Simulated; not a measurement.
## Work function of Ir(111): what the settings cost and change

Aim: the work function of Ir(111) across levels of theory at one geometry.

Program: an electronic-structure code. Level of theory: plane-wave DFT, PBE, built-in PAW, in the first sound run; inputs show where later runs differ. Results are calculated unless marked as measured.

**Measured values to reproduce.**

“Anisotropic work function of elemental crystals” (2019, arxiv:1902.07811) quotes from earlier work for Ir (clean (111) face, a compiled value): work function (clean (111) face, a compiled value) 5.78 eV.

**1. Set-up**

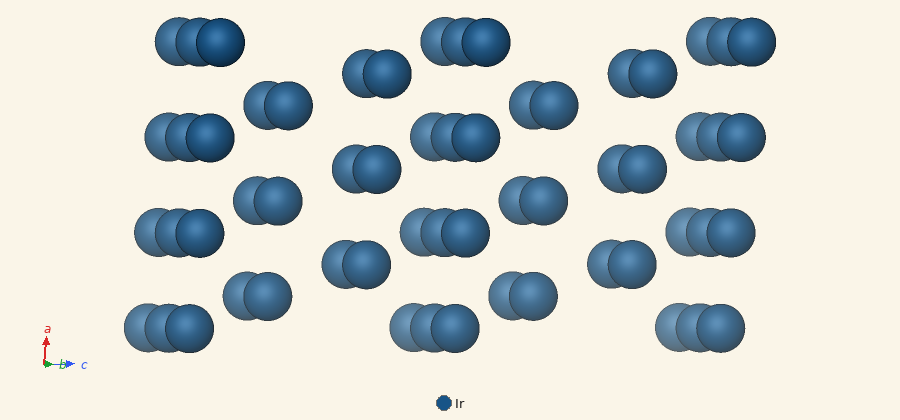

The starting structure, seen from the side, with the c axis across the page (iridium blue). 3×2×1 cells are drawn. Some periodic images of atoms are drawn too.

The cell holds 7 atoms: 7 Ir. Its edges and angles: a = 2.715 Å, b = 2.715 Å, c = 31.302 Å, α = 90.0°, β = 90.0°, γ = 60.0°. Vacuum lies along c.

**2. Slab, setting PBE, built-in PAW (420 eV)**

A work function rests on the faint tail of the density, so the SCF threshold is tight. PBE on the default files comes first; the next runs keep the geometry and change functional or files, each at the cutoff that its files recommend; a relaxation and, for heavy metals, spin-orbit coupling close the ladder.

Contents of input.yaml:

```yaml
crystal:
  lattice:
    - [2.7152900398, 0.0, 0.0]
    - [1.3576450199, 2.3515101531, 0.0]
    - [0.0, 0.0, 31.3021502021]
  atoms:
    - { symbol: Ir, position: [0.0, 0.0, 0.2875201845] }
    - { symbol: Ir, position: [0.3333333333, 0.3333333333, 0.3583467896] }
    - { symbol: Ir, position: [0.6666666667, 0.6666666667, 0.4291733948] }
    - { symbol: Ir, position: [0.0, 0.0, 0.5] }
    - { symbol: Ir, position: [0.3333333333, 0.3333333333, 0.5708266052] }
    - { symbol: Ir, position: [0.6666666667, 0.6666666667, 0.6416532104] }
    - { symbol: Ir, position: [0.0, 0.0, 0.7124798155] }
kpoints:
  mp_grid: { grid: [17, 17, 1] }
hamiltonian:
  xc: pbe
scf:
  occupations: { method: fermi_dirac, width: 0.1 }
  convergence: { dr2_threshold: 1.0e-09 }
efield:
  axis: 3
  dipole_correction: true
  ramp_position: 0.97
  ramp_width: 0.06
output:
  write_potential: true
  write_density: true
  volumetric_format: npy
  elf: true
```

Run with:

```console
dft run input.yaml --threads 4 --pin off --max-ram 6144MiB --backend cpu --events-out ev --progress --plain --runs-dir out
```

Numbers of over 12 decimals in the logs are rounded to 6 here.

Log:

```text
Engine: dft, x86_64-unknown-linux-gnu
Pseudopotentials: kind: paw
Pseudopotential: Ir, paw, valence charge 17, recommended cutoff 420 eV (normal), Ir.paw
Functional definition: PBE
  parameter kappa = 0.804
  parameter beta = 0.066725
  exchange = pbe_x(kappa = kappa, mu = beta*pi^2/3)
  correlation = pbe_c(beta = beta)
Crystal: 7 atoms, lattice volume = 199.865 Å³
Basis set: ecut = 420 eV, 3927 PW (Γ)
Bands: 72, of which v1, the nominal top of the filled ones, is band 60 counted from 1 (59 counted from 0)
Symmetry: 6 space group operations
k-points: 33 of 289 (time reversal used)
Non-local potential: Ir, projectors of the file, l = 0: 3, l = 1: 2, l = 2: 2, l = 3: 1
PAW form: soft (Blöchl's): semilocal exchange-correlation on the pseudo side does not see the compensation charge
PAW one-centre angular grid: Ir, 590 points (default); XC on 64 Gauss nodes
Initial density: superposition of atomic densities (neutral atoms: chi_scale 0, normalization atom), corrected by the library's trained network
Initial wavefunctions: pseudopotential atomic-orbital guess
Functional: x = pbe(κ = 0.804, μ = 0.219515), c = pbe(β = 0.066725)
SCF iter   1: F=—  HF=-83545.502657 eV  |F-HF|=—  |Δ(HF+E_count)|=         —  Δρ=1.17e-2  dr2=6.52e0  ethr=1.77e-3  p=0.000 e·Å  D=3.58e-13 V/Å  ΔV_dip=-0.00 eV  dr2_dipole=3.66e-9  V_vac-E_F(+/−)=5.12/5.12 eV  ⟨swp⟩=7.9  Hψ=10307  notcnv=0  defer=12
efield: sawtooth ramp at fractional position 0.9700 (set: `efield.ramp_position`, or a place that a band, a saddle search or an elastic batch's reference lends), width 0.0600; the density the first Hamiltonian is built on has a dipole p = 0.000 e·Å; the dipole correction subtracts the counter field D = 3.58e-13 V/Å, which shifts the + side's vacuum level by -0.00 eV against the − side's; the planar-averaged density in the ramp window peaks in size at 1.4e-5 e/Å³
preconditioner: auto → LDOS  [metal: Δε(μ)=0.002 eV  Ē_g=6.696 eV  σ=0.100 eV  W_gap=0.01  n_scr=24 (ndim 8)  ℏωp=20.8 eV  f_vac=0.464  D(μ)=7.38/eV (n_scr^D=24)  β→1.0]
SCF iter   2: F=—  HF=-83545.443850 eV  |F-HF|=—  |Δ(HF+E_count)|=   5.88e-2  Δρ=2.08e-3  dr2=3.98e-2  ethr=1.77e-3  p=-0.000 e·Å  D=-3.15e-5 V/Å  ΔV_dip=0.00 eV  dr2_dipole=2.82e-9  V_vac-E_F(+/−)=5.46/5.46 eV  ⟨swp⟩=1.6  Hψ=2772  notcnv=0  defer=19
SCF iter   3: F=—  HF=-83545.442687 eV  |F-HF|=—  |Δ(HF+E_count)|=   1.16e-3  Δρ=8.37e-4  dr2=3.54e-3  ethr=3.34e-5  p=0.000 e·Å  D=4.21e-6 V/Å  ΔV_dip=-0.00 eV  dr2_dipole=2.13e-8  V_vac-E_F(+/−)=5.51/5.51 eV  ⟨swp⟩=2.1  Hψ=3635  notcnv=0  defer=28
SCF iter   4: F=—  HF=-83545.442225 eV  |F-HF|=—  |Δ(HF+E_count)|=   4.62e-4  Δρ=1.58e-4  dr2=2.46e-4  ethr=2.98e-6  p=-0.000 e·Å  D=-5.03e-6 V/Å  ΔV_dip=0.00 eV  dr2_dipole=3.89e-9  V_vac-E_F(+/−)=5.49/5.49 eV  ⟨swp⟩=2.1  Hψ=3514  notcnv=0  defer=28
SCF iter   5: F=—  HF=-83545.442223 eV  |F-HF|=—  |Δ(HF+E_count)|=   2.39e-6  Δρ=6.62e-5  dr2=1.94e-5  ethr=2.07e-7  p=-0.000 e·Å  D=-1.78e-6 V/Å  ΔV_dip=0.00 eV  dr2_dipole=3.07e-10  V_vac-E_F(+/−)=5.50/5.50 eV  ⟨swp⟩=2.8  Hψ=4477  notcnv=0  defer=28
SCF iter   6: F=—  HF=-83545.442222 eV  |F-HF|=—  |Δ(HF+E_count)|=   9.83e-7  Δρ=2.40e-5  dr2=1.70e-6  ethr=1.63e-8  p=-0.000 e·Å  D=-7.29e-7 V/Å  ΔV_dip=0.00 eV  dr2_dipole=6.75e-11  V_vac-E_F(+/−)=5.50/5.50 eV  ⟨swp⟩=2.5  Hψ=3823  notcnv=0  defer=28
SCF iter   7: F=—  HF=-83545.442612 eV  |F-HF|=—  |Δ(HF+E_count)|=   3.91e-4  Δρ=7.15e-6  dr2=2.28e-7  ethr=1.42e-9  p=-0.000 e·Å  D=-3.50e-7 V/Å  ΔV_dip=0.00 eV  dr2_dipole=2.50e-11  V_vac-E_F(+/−)=5.50/5.50 eV  ⟨swp⟩=2.9  Hψ=4670  notcnv=0  defer=28
SCF iter   8: F=—  HF=-83545.442612 eV  |F-HF|=—  |Δ(HF+E_count)|=   4.87e-8  Δρ=2.00e-6  dr2=2.15e-8  ethr=1.91e-10  p=-0.000 e·Å  D=-9.30e-8 V/Å  ΔV_dip=0.00 eV  dr2_dipole=1.88e-12  V_vac-E_F(+/−)=5.50/5.50 eV  ⟨swp⟩=1.9  Hψ=2865  notcnv=0  defer=28
SCF iter   9: F=—  HF=-83545.442612 eV  |F-HF|=—  |Δ(HF+E_count)|=   8.91e-9  Δρ=6.01e-7  dr2=1.00e-9  ethr=1.00e-12  p=-0.000 e·Å  D=-2.85e-8 V/Å  ΔV_dip=0.00 eV  dr2_dipole=6.41e-13  V_vac-E_F(+/−)=5.50/5.50 eV  ⟨swp⟩=8.7  Hψ=9383  notcnv=0
SCF iter  10: F=-83545.442612 eV  HF=-83545.442612 eV  |F-HF|=2.91e-10  |Δ(HF+E_count)|=  5.97e-10  Δρ=1.72e-7  dr2=1.17e-10  ethr=1.00e-12  p=0.000 e·Å  D=1.81e-9 V/Å  ΔV_dip=-0.00 eV  dr2_dipole=2.67e-13  V_vac-E_F(+/−)=5.50/5.50 eV  ⟨swp⟩=2.9  Hψ=4549  notcnv=0
SCF 1 converged in 10 iterations: F = -83545.442612 eV  dr2 = 1.17e-10
  greatest PAW one-centre occupation: 1.000 electrons in one spin orbital (limit 2), on the Ir atom at site 4 (counted from 0), in its partial waves of l = 0
WARN: The output density's exchange-correlation potential varies sharply where the density is thin. Do not read a vacuum level from v_tot or v_xc, or from such a field of the output density. On a cell that repeats whose density bears no net charge and no dipole along the vacuum's axis use v_es (v_loc + v_h of the components); under efield.dipole_correction with no amplitude use v_es + v_field, which holds any externa [...]
SCF converged after 10 iterations
Free energy (F): -83545.442612 eV
Harris-Foulkes:  -83545.442612 eV  (|F-HF|=2.91e-10)
Internal energy: -83545.204677 eV  (E = F + TS)
E sigma→0 (E₀):  -83545.323645 eV
Entropy (-TS):   -0.237935 eV (-33.991 meV/atom)
Fermi energy:    9.982438 eV
Dipole field:    D = 0.000001 V/Å  (p = 0.000001 e·Å, saw-weighted, corrected)
Work function:   Φ+ = 5.5041 eV   Φ− = 5.5042 eV
Levels:          The Fermi level and band energies are counted from a zero that moves with the ramp; work functions are not
--- Per-component energies (eV) ---
  E_band       = -2434.519196
  E_kinetic    = 4356.571366
  E_local      = -277094.926512  (includes V_loc(G=0)·N_el)
  E_nonlocal   = 509.415714
  E_hartree    = 136757.352695
  E_xc         = -1873.231225
  E_vxc        = -2097.147815  (∫ρ·V_xc dr)
  E_paw        = -64563.837673  (= ΣΔE_a)
  E_vpaw       = -1623.141630  (= ΣTr[D̂ρ^β])
  E_aug_tail   = 0.000381  (compensation charges beyond the density's cutoff)
  E_efield     = 0.000000  (sawtooth field / dipole correction)
  E_vefield    = 0.000000  (∫n·V_field dr)
  E_ewald      = 118363.450577
  E_smearing   = -0.237935  (= −TS)
  E_closure    = -0.000000  (closes the sum)
  Σ components = -83545.442612   (vs F -83545.442612, Δ=0.00e0)
--- Band table (eV; the first three rows and the last of 33) ---
  k-point 0: bands = [... 56 lower, 8.7523, 8.7543, 8.7543, 8.9597, 8.9597, 9.3818, 9.3818, 9.7081, ... 8 higher]
  k-point 1: bands = [... 56 lower, 8.4962, 8.7738, 8.8168, 8.9950, 9.0113, 9.2167, 9.3219, 9.3989, ... 8 higher]
  k-point 2: bands = [... 56 lower, 8.2451, 8.4238, 8.5907, 8.7080, 8.8236, 9.0764, 9.2945, 9.4366, ... 8 higher]
  k-point 32: bands = [... 56 lower, 9.8729, 10.0754, 10.1741, 10.3881, 10.4843, 10.6110, 10.6733, 15.0218, ... 8 higher]
```

Wall time 23 s (4 threads of AMD EPYC 7R43, shared host); peak memory 0.94 GiB.

This step gave:

```yaml
energy_at_zero_smearing: -83545.3236 eV
work_function_upper_face: 5.504 eV
```

Running mean over 2.217 Å of the planar mean; the ramp of the sawtooth is left out. Table of electron's electrostatic potential energy less the Fermi level by z:

| z (Å) | electron's electrostatic potential energy less the Fermi level (eV) |
| --- | --- |
| 5.0 | 5.50 |
| 7.5 | 0.797 |
| 10.0 | -13.3 |
| 12.5 | -13.5 |
| 15.0 | -13.5 |
| 17.5 | -13.5 |
| 20.0 | -13.5 |
| 22.5 | -12.3 |
| 25.0 | 5.33 |
| 27.5 | 5.50 |

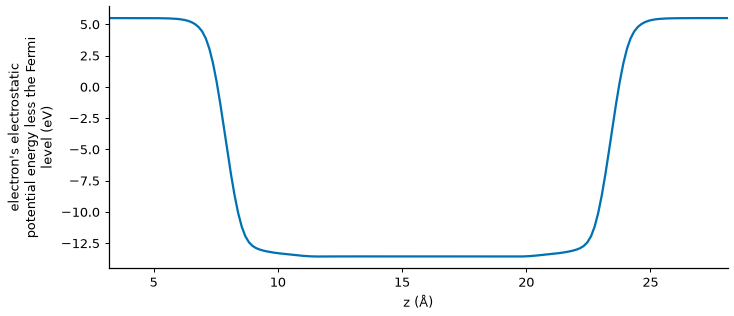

Electron's electrostatic potential energy less the Fermi level against z.

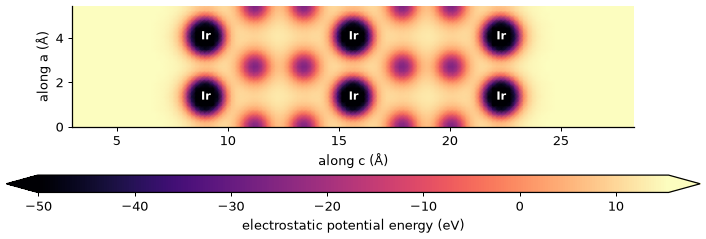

Electrostatic potential energy in the ca plane at fractional y = 0.000, with atoms of Ir within 0.2 Å of it. With pseudopotentials it is smooth inside the atoms' cores, unlike the true potential. The map starts off the cell's origin, so that atoms lie inside it. The far vacuum is left out of the map.

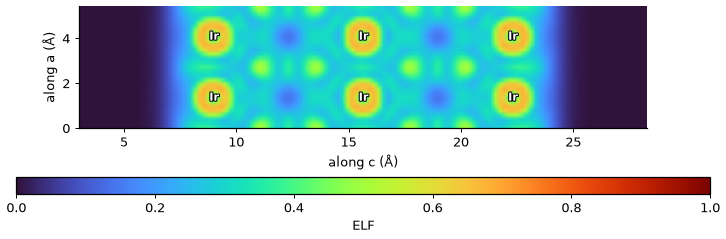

ELF in the ca plane at fractional y = 0.000, with atoms of Ir within 0.2 Å of it. It is the smooth field of the valence electrons, not physical close to the nuclei. The map starts off the cell's origin, so that atoms lie inside it. The far vacuum is left out of the map.

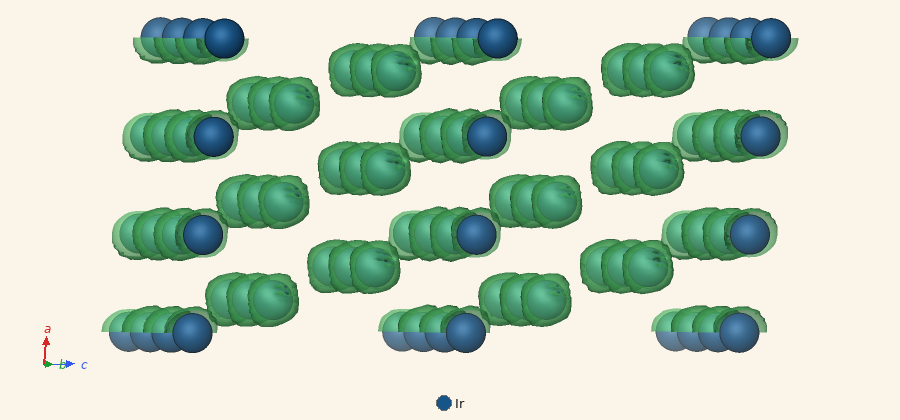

Surface of ELF = 0.62. 3×3×1 cells are drawn.

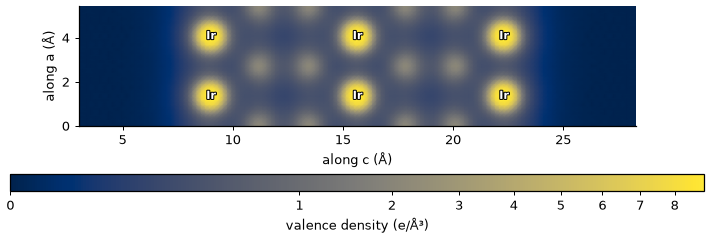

Valence density in the ca plane at fractional y = 0.000, with atoms of Ir within 0.2 Å of it. It is the smooth field of the valence electrons, not physical close to the nuclei. The map starts off the cell's origin, so that atoms lie inside it. The colour scale is stretched toward low values. The far vacuum is left out of the map.

The work function is 5.504 eV.

**3. Run**

This step: plane-wave DFT, LDA, built-in PAW.

Edit input.yaml of step 2 so:

```diff
@@ -16,3 +16,3 @@
 hamiltonian:
-  xc: pbe
+  xc: lda
 scf:
@@ -29,2 +29 @@
   volumetric_format: npy
-  elf: true
```

Log:

```text
[...]
Crystal: 7 atoms, lattice volume = 199.865 Å³
Basis set: ecut = 420 eV, 3927 PW (Γ)
Bands: 72, of which v1, the nominal top of the filled ones, is band 60 counted from 1 (59 counted from 0)
Symmetry: 6 space group operations
k-points: 33 of 289 (time reversal used)
[...]
k-point 0: bands = [... 56 lower, 8.3994, 8.4034, 8.4034, 8.6043, 8.6043, 9.0256, 9.0256, 9.3462, ... 8 higher]
  k-point 1: bands = [... 56 lower, 8.1423, 8.4207, 8.4636, 8.6414, 8.6578, 8.8591, 8.9647, 9.0434, ... 8 higher]
  k-point 2: bands = [... 56 lower, 7.8880, 8.0667, 8.2350, 8.3520, 8.4649, 8.7234, 8.9331, 9.0827, ... 8 higher]
  k-point 32: bands = [... 56 lower, 9.5045, 9.7100, 9.8036, 10.0189, 10.1158, 10.2413, 10.3035, 14.6149, ... 8 higher]
[key lines of the parts left out:]
SCF converged after 10 iterations
Free energy (F): -81641.473215 eV
Fermi energy:    9.622464 eV
Dipole field:    D = 0.000001 V/Å  (p = 0.000001 e·Å, saw-weighted, corrected)
Work function:   Φ+ = 5.8652 eV   Φ− = 5.8652 eV
```

Wall time 20 s (4 threads); peak memory 0.92 GiB; 78 s of CPU time.

The work function is 5.865 eV, +0.361 eV from the run “PBE, built-in PAW (420 eV)”, at 0.91 times its CPU time.

**4. Slab**

This step: plane-wave DFT, PBEsol, built-in PAW.

Edit input.yaml of step 3 so:

```diff
@@ -16,3 +16,3 @@
 hamiltonian:
-  xc: lda
+  xc: pbesol
 scf:
```

Log:

```text
[...]
Crystal: 7 atoms, lattice volume = 199.865 Å³
Basis set: ecut = 420 eV, 3927 PW (Γ)
Bands: 72, of which v1, the nominal top of the filled ones, is band 60 counted from 1 (59 counted from 0)
Symmetry: 6 space group operations
k-points: 33 of 289 (time reversal used)
[...]
k-point 0: bands = [... 56 lower, 8.6054, 8.6088, 8.6088, 8.8112, 8.8112, 9.2324, 9.2324, 9.5378, ... 8 higher]
  k-point 1: bands = [... 56 lower, 8.3476, 8.6263, 8.6700, 8.8443, 8.8642, 9.0571, 9.1578, 9.2501, ... 8 higher]
  k-point 2: bands = [... 56 lower, 8.0936, 8.2655, 8.4342, 8.5587, 8.6694, 8.9298, 9.1420, 9.2891, ... 8 higher]
  k-point 32: bands = [... 56 lower, 9.7172, 9.9214, 10.0178, 10.2329, 10.3296, 10.4558, 10.5182, 14.8306, ... 8 higher]
[key lines of the parts left out:]
SCF converged after 10 iterations
Free energy (F): -82591.176600 eV
Fermi energy:    9.830066 eV
Dipole field:    D = 0.000000 V/Å  (p = 0.000000 e·Å, saw-weighted, corrected)
Work function:   Φ+ = 5.6370 eV   Φ− = 5.6370 eV
```

The job ended after 22 s (4 threads; peak memory 0.93 GiB).

The work function is 5.637 eV, +0.133 eV from the run “PBE, built-in PAW (420 eV)”, at 0.98 times its CPU time.

**5. Run**

This step: plane-wave DFT, RPBE, built-in PAW.

Edit input.yaml of step 4 so:

```diff
@@ -16,3 +16,3 @@
 hamiltonian:
-  xc: pbesol
+  xc: rpbe
 scf:
```

Log:

```text
[...]
Crystal: 7 atoms, lattice volume = 199.865 Å³
Basis set: ecut = 420 eV, 3927 PW (Γ)
Bands: 72, of which v1, the nominal top of the filled ones, is band 60 counted from 1 (59 counted from 0)
Symmetry: 6 space group operations
k-points: 33 of 289 (time reversal used)
[...]
k-point 0: bands = [... 56 lower, 8.8664, 8.8681, 8.8681, 9.0741, 9.0741, 9.4957, 9.4957, 9.8421, ... 8 higher]
  k-point 1: bands = [... 56 lower, 8.6109, 8.8881, 8.9308, 9.1101, 9.1253, 9.3391, 9.4460, 9.5126, ... 8 higher]
  k-point 2: bands = [... 56 lower, 8.3609, 8.5429, 8.7102, 8.8228, 8.9434, 9.1901, 9.4136, 9.5498, ... 8 higher]
  k-point 32: bands = [... 56 lower, 9.9894, 10.1910, 10.2911, 10.5046, 10.6006, 10.7276, 10.7898, 15.1554, ... 8 higher]
[key lines of the parts left out:]
SCF converged after 9 iterations
Free energy (F): -83639.678595 eV
Fermi energy:    10.097994 eV
Dipole field:    D = -0.000002 V/Å  (p = -0.000002 e·Å, saw-weighted, corrected)
Work function:   Φ+ = 5.3492 eV   Φ− = 5.3491 eV
```

The job ended after 22 s (4 threads; peak memory 0.93 GiB; 82 s of CPU time).

The work function is 5.349 eV, -0.155 eV from the run “PBE, built-in PAW (420 eV)”, at 0.97 times its CPU time.

**6. Run**

This step: plane-wave DFT, r2SCAN, built-in PAW.

Edit input.yaml of step 5 so:

```diff
@@ -16,3 +16,3 @@
 hamiltonian:
-  xc: rpbe
+  xc: r2scan
 scf:
```

Log:

```text
[...]
Crystal: 7 atoms, lattice volume = 199.865 Å³
Basis set: ecut = 500 eV, 4951 PW (Γ), exchange–correlation on 80×80×960 points (64 copies of the dense FFT grid, shifted against one another)
Bands: 72, of which v1, the nominal top of the filled ones, is band 60 counted from 1 (59 counted from 0)
Symmetry: 6 space group operations
[...]
k-point 0: bands = [... 56 lower, 8.5132, 8.5142, 8.5142, 8.7381, 8.7381, 9.1870, 9.1870, 9.6126, ... 8 higher]
  k-point 1: bands = [... 56 lower, 8.2535, 8.5382, 8.5814, 8.7790, 8.7874, 9.0499, 9.1805, 9.2025, ... 8 higher]
  k-point 2: bands = [... 56 lower, 8.0013, 8.2076, 8.3791, 8.4773, 8.6258, 8.8531, 9.1159, 9.2362, ... 8 higher]
  k-point 32: bands = [... 56 lower, 9.7483, 9.9554, 10.0607, 10.2834, 10.3743, 10.5168, 10.5774, 15.1868, ... 8 higher]
[key lines of the parts left out:]
SCF converged after 16 iterations
Free energy (F): -83639.148819 eV
Fermi energy:    9.831782 eV
Dipole field:    D = -0.000007 V/Å  (p = -0.000008 e·Å, saw-weighted, corrected)
Work function:   Φ+ = 5.5529 eV   Φ− = 5.5527 eV
```

Run time: 58 s. Hardware: 4 threads; peak memory 1.4 GiB.

The work function is 5.553 eV, +0.049 eV from the run “PBE, built-in PAW (420 eV)”, at 2.6 times its CPU time.

**7. Run**

This step: plane-wave DFT, PBE, JTH PAW.

Edit input.yaml of step 6 so:

```diff
@@ -16,3 +16,4 @@
 hamiltonian:
-  xc: r2scan
+  xc: pbe
+  pseudopotentials: { kind: paw, source: jth }
 scf:
```

Log:

```text
[...]
k-point 0: bands = [... 49 lower, 8.4636, 8.4662, 8.4662, 8.6705, 8.6705, 9.0916, 9.0916, 9.4090, ... 6 higher]
  k-point 1: bands = [... 49 lower, 8.2072, 8.4852, 8.5285, 8.7048, 8.7224, 8.9228, 9.0265, 9.1089, ... 6 higher]
  k-point 2: bands = [... 49 lower, 7.9558, 8.1318, 8.2991, 8.4191, 8.5325, 8.7877, 9.0031, 9.1468, ... 6 higher]
  k-point 32: bands = [... 49 lower, 9.5828, 9.7852, 9.8832, 10.0972, 10.1930, 10.3198, 10.3819, 14.6738, ... 6 higher]
[key lines of the parts left out:]
SCF converged after 13 iterations
Free energy (F): -78113.543094 eV
Fermi energy:    9.690788 eV
Dipole field:    D = 0.000000 V/Å  (p = 0.000000 e·Å, saw-weighted, corrected)
Work function:   Φ+ = 5.5088 eV   Φ− = 5.5089 eV
```

The job ended after 1.8 min (4 threads; peak memory 1.5 GiB; 6.9 min of CPU time).

The work function is 5.509 eV, +0.005 eV from the run “PBE, built-in PAW (420 eV)”, at 4.8 times its CPU time.

**8. Run**

This step: plane-wave DFT, PBE, norm-conserving.

Edit input.yaml of step 7 so:

```diff
@@ -17,3 +17,3 @@
   xc: pbe
-  pseudopotentials: { kind: paw, source: jth }
+  pseudopotentials: { kind: nc }
 scf:
```

Log:

```text
[...]
Crystal: 7 atoms, lattice volume = 199.865 Å³
Basis set: ecut = 925.187132 eV, 12851 PW (Γ)
Bands: 72, of which v1, the nominal top of the filled ones, is band 60 counted from 1 (59 counted from 0)
Symmetry: 6 space group operations
k-points: 33 of 289 (time reversal used)
[...]
k-point 0: bands = [... 56 lower, 8.8129, 8.8155, 8.8155, 9.0198, 9.0198, 9.4414, 9.4414, 9.7676, ... 8 higher]
  k-point 1: bands = [... 56 lower, 8.5565, 8.8345, 8.8775, 9.0553, 9.0718, 9.2763, 9.3815, 9.4586, ... 8 higher]
  k-point 2: bands = [... 56 lower, 8.3047, 8.4832, 8.6504, 8.7680, 8.8832, 9.1370, 9.3538, 9.4966, ... 8 higher]
  k-point 32: bands = [... 56 lower, 9.9310, 10.1340, 10.2316, 10.4459, 10.5420, 10.6687, 10.7309, 15.0771, ... 8 higher]
[key lines of the parts left out:]
SCF converged after 8 iterations
Free energy (F): -25143.520598 eV
Fermi energy:    10.041505 eV
Dipole field:    D = 0.000004 V/Å  (p = 0.000005 e·Å, saw-weighted, corrected)
Work function:   Φ+ = 5.5040 eV   Φ− = 5.5041 eV
```

Wall time 74 s (4 threads); peak memory 2.1 GiB.

The work function is 5.504 eV, -0.000 eV from the run “PBE, built-in PAW (420 eV)”, at 3.4 times its CPU time.

[end of part 1 of 2]

[Logs are printed without paths, hosts, clocks, repeated set-up lines and the standing remarks that a program may print on its own settings, such as how far it seeks lower states.]

[Hosts, paths, dates, database ids (printed as entryN), source tags and the programs' standing remarks are cut or masked in the printed files.]

[Maps of the electrostatic potential energy from the program leave out the sawtooth potential of an applied field or a dipole correction, so their vacuum need not be flat; planar profiles and work functions include it.]
